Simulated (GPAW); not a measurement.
The O K edge of atom 5 in BaPbO3 (I4/mcm), with 2 Pb at 2.18 Å (linear, site symmetry 422), was computed in 2 ways: excited-electron core hole (neutral cell) and no core hole. Program and functional: GPAW, LDA, without spin-orbit coupling, Gaussian full width 0.9 eV up to 4 eV, rising linearly to 3.5 eV at 25 eV; cells of 10 atoms.

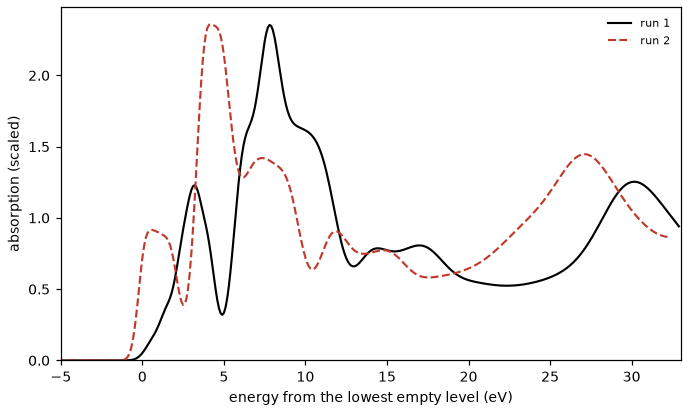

Each run is counted from its own lowest empty level or Fermi level and scaled to a mean of 1 over its first 20 eV.

**Question.** Which run is which?

Run 1: no core hole (area from −2 to 6 eV 3.9, main maxima 3.2 eV (1.23), 7.8 eV (2.35) and 17.0 eV (0.81)). Run 2: excited-electron core hole (neutral cell) (area from −2 to 6 eV 8.1, main maxima 0.6 eV (0.92), 4.2 eV (2.36), 7.3 eV (1.42) and 11.9 eV (0.91)). With each curve scaled to its own mean, the area from −2 to 6 eV with the hole is 8.1 against 3.9, and the centre of weight from −1 to 20 eV moves by -1.3 eV: the hole pulls the absorber's empty states down.

What the underlying runs cost (GPAW, LDA, BaPbO3, 10 atoms, cutoff 500 eV), all on 4 MPI ranks of Arm Neoverse V2, shared host:

| run | k-mesh | spectrum's k-mesh | empty bands | core hole | wall time |
| --- | --- | --- | --- | --- | --- |
| SCF | 6×6×6 | – | – | – | 39 s |
| core-level spectrum | 8×8×8 | 7×7×7 | 98 | – | 3.6 min |
| core-level spectrum | 6×6×6 | 7×7×7 | 98 | XCH | 9.9 min |

[Hosts, paths, dates, database ids (printed as entryN), source tags and the programs' standing remarks are cut or masked in the printed files.]

[Lists of maxima count a maximum above −3 eV only where it reaches 4 % of the highest in the window and stands out from its surroundings by 2 % of it (1.5 % where it reaches 55 %); shoulders and weaker maxima are passed over, and of the rest the first, up to two pre-edge ones and the few strongest are named.]
